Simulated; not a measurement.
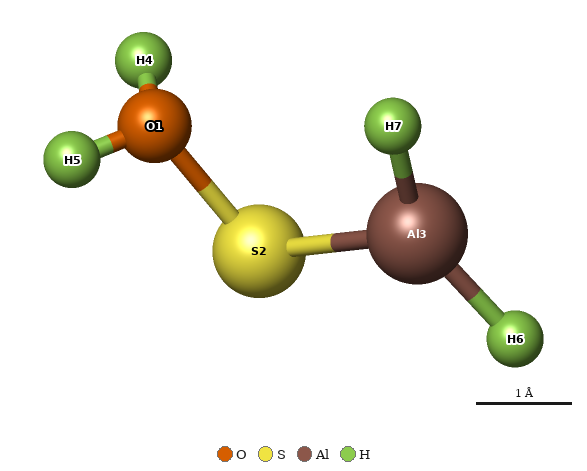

The structure (ball-and-stick view, seen at a tilt; atoms are numbered from 1 in the order of the input). Sticks mark near contacts.

**Run report: AlH₄SO (charge +1), single-point calculation**

The run: single-point calculation of AlH₄SO, charge +1. Method and program: RHF-CCSD(T), frozen core/def2-TZVPP.

The geometry is a minimum found at another level. The geometry comes from this level: PBE0-D4/def2-TZVP.

Input file:
```yaml
crystal:
  periodic: [false, false, false]
  atoms:
    - {symbol: O, position_ang: [-1.240132, -0.032106, -0.836220]}
    - {symbol: S, position_ang: [-0.742337, 0.310950, 0.873743]}
    - {symbol: Al, position_ang: [1.495923, -0.035141, 0.699326]}
    - {symbol: H, position_ang: [-1.856077, -0.785857, -0.881805]}
    - {symbol: H, position_ang: [-1.649316, 0.749590, -1.249901]}
    - {symbol: H, position_ang: [2.049026, 0.235586, 2.138160]}
    - {symbol: H, position_ang: [1.942914, -0.443001, -0.743304]}
basis:
  gaussian: {orbitals: def2-TZVPP}
total_charge: 1
correlation: {method: ccsd_t}
```

Run on 2 threads of Arm Neoverse V1, 23 GiB of memory available, shared host.

Launched with:
```bash
dft run in.yaml --threads 2 --pin off --events-out ev --progress --plain --max-ram 4352MiB
```

What the program printed:
```
Functional definition: HF
  name "HF"
  cite "Fock, Z. Phys. 61, 126 (1930) doi:10.1007/BF01340294"
  parent pbe
  exchange = exact_x
  correlation = 0
1008 factors; integrals over basis functions are off by at most 1.1e-3 eV
mean field evaluation 1: about -19490.4553 eV, gradient 4.3e1 eV
mean field evaluation 2: about -19490.6610 eV, gradient 4.3e1 eV
mean field evaluation 4: about -19494.4064 eV, gradient 3.7e0 eV
mean field evaluation 8: about -19494.4727 eV, gradient 2.3e-1 eV
mean field evaluation 16: about -19494.4731 eV, gradient 1.7e-6 eV
mean field evaluation 32: about -19484.4823 eV, gradient 7.9e-1 eV
mean field -19494.47310554 eV, -716.4086728001 hartree, gradient 1.7e-6 eV, S^2 0.000000; 0 other end points of the search recorded, 0 dependent functions left out
11 core orbitals not correlated: weight in the atoms' cores, before any rotation towards them, 1.000 or more for the frozen orbitals, at most 0.000 for the correlated occupied ones
reference -19494.47310554 eV, -716.4086728001 hartree; 9, 9 occupied and 151, 151 virtual orbitals, 1008 factors
second order -13.21706465 eV of doubles, -0.00000000 eV of singles
cycle   1  -13.81378076 eV  change   -6.0e-1 eV  update   8.5e-2
cycle   2  -14.23427749 eV  change   -4.2e-1 eV  update   2.8e-2
cycle   3  -14.30959016 eV  change   -7.5e-2 eV  update   1.3e-2
cycle   4  -14.30060659 eV  change    9.0e-3 eV  update   3.8e-3
cycle   5  -14.30142538 eV  change   -8.2e-4 eV  update   1.8e-3
cycle   6  -14.30144741 eV  change   -2.2e-5 eV  update   6.6e-4
cycle   7  -14.30119481 eV  change    2.5e-4 eV  update   3.1e-4
cycle   8  -14.30127367 eV  change   -7.9e-5 eV  update   1.3e-4
cycle   9  -14.30131717 eV  change   -4.4e-5 eV  update   6.0e-5
cycle  10  -14.30127578 eV  change    4.1e-5 eV  update   3.0e-5
cycle  11  -14.30129659 eV  change   -2.1e-5 eV  update   1.5e-5
cycle  12  -14.30129864 eV  change   -2.1e-6 eV  update   6.3e-6
```

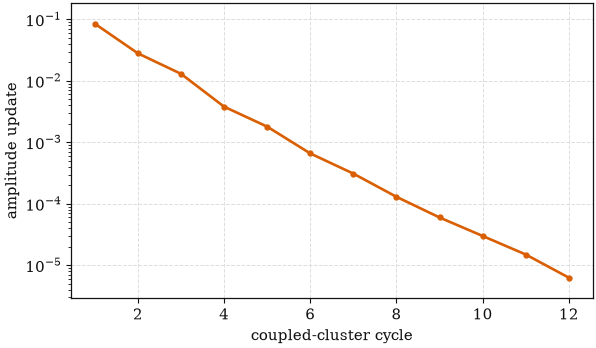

Convergence of the coupled-cluster equations: amplitude update against the coupled-cluster cycle. The residual falls at every step.

```
perturbative correction -0.51512107 eV, -0.0189303503 hartree
Total energy: -19509.28952525 eV, -716.9531661817 hartree
```

Results in brief:

- outcome: converged
- total energy: −19509.2895 eV
- mean-field energy: −19494.4731 eV
- CCSD correlation: −14.3013 eV
- (T) correction: −0.5151 eV
- T1 diagnostic: 0.013
- SCF solution under orbital rotations: stable
- wall time: 32 s (CPU time 60 s)
- peak memory: 1.3 GiB
